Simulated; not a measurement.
# TiC (Fm-3m): optical mode 2 T1u, doublet against strain, fitted and tested on a withheld row

The database entry behind the starting cell differs from later determinations by our own check (0.1 to 0.3 % short, probably kX units), so it need not match the best structure at ambient conditions.

System: TiC (Fm-3m), 1 C and 1 Ti in the cell. From the study “TiC (Fm-3m): modes against biaxial strain in the (111) plane”.

Method: DFT LDA, scalar-relativistic, plane waves, PAW; PAW set soft_1. Settings shared by all rows: cutoff 420 eV. These are harmonic frequencies at zero temperature: anharmonic shifts, linewidths and thermal expansion are left out. The PAW files were made for PBE; the program adapts parts of them to the functional of the run, but their partial waves stay those of PBE, an approximation that was not tested in this session. Only the zone centre was solved, so an instability at another wavevector cannot show here.

Optical modes are counted from below at rest and tracked from member to member by their patterns, and modes that stay within 0.3 cm⁻¹ of each other stand once; labels, where given, are those at rest; the edges not held and the atoms are relaxed in each cell; all runs use 16×16×16 k points and Methfessel-Paxton smearing of 0.2 eV.

Results; the value marked ? is withheld:

```tsv
strain (%)	optical mode 2 T1u, doublet (cm⁻¹)
-4	582.81
-3	575.54
-2	568.53
-1	561.49
0	554.88
1	548.78
2	541.71
3	?
4	514.90
```

What optical mode 2 T1u, doublet should the row at strain = 3 % hold? Fit a suitable law to the other rows.

**Law.** A mode that keeps its pattern shifts smoothly with strain, linearly at first; a cubic holds the slope and its change. In symbols, ω = c0 + c1 x + c2 x² + c3 x³, x in %, with optical mode 2 T1u, doublet in cm⁻¹.

**Fit.** Least squares on 8 rows gives c0 = 555.892, c1 = -6.288, c2 = -0.41418 and c3 = -0.13944.

```tsv
strain (%)	computed	fit	computed − fit
-4	582.81	583.341	-0.531
-3	575.54	574.793	0.747
-2	568.53	567.927	0.603
-1	561.49	561.905	-0.415
0	554.88	555.892	-1.012
1	548.78	549.050	-0.270
2	541.71	540.544	1.166
4	514.90	515.189	-0.289
```

At zero strain the mode shifts by -6.29 cm⁻¹, or -1.13 %, for each percent of strain.

**Prediction.** At strain = 3 % the law predicts 529.536 cm⁻¹. The computed value is 530.79 cm⁻¹, 1.254 above the prediction (0.2 % of it). The row lies between fitted rows, so this is an interpolation. The miss is 1.8 times the rms residual of the fit, 0.700.

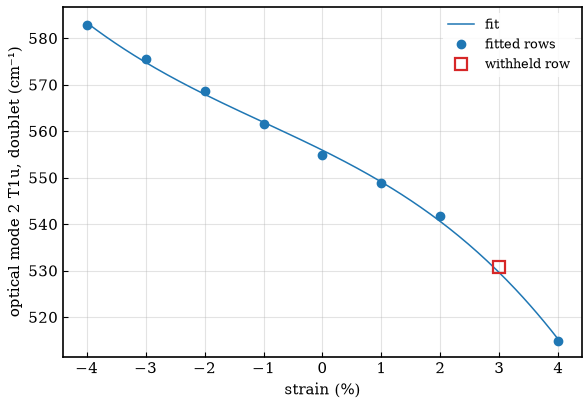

The rows, the fitted law and the withheld row.

Wall times in the study that this comes from, which may hold more runs than are used here (LDA, TiC, 2 atoms, cutoff 420 eV), all on 4 threads of Arm Neoverse V1, shared host:

| run | k-mesh | runs | wall time |
| --- | --- | --- | --- |
| cell relaxation | 8×8×8 | 1 | 1.2 s |
| cell relaxation | 16×16×16 | 10 | 1.7 to 12 s each |
| DFPT phonons | 16×16×16 | 9 | 6.8 to 22 s each |

[Logs are printed without paths, hosts, clocks, repeated set-up lines and the standing remarks that a program may print on its own settings, such as how far it seeks lower states.]

[Hosts, paths, dates, database ids (printed as entryN), source tags and the programs' standing remarks are cut or masked in the printed files.]
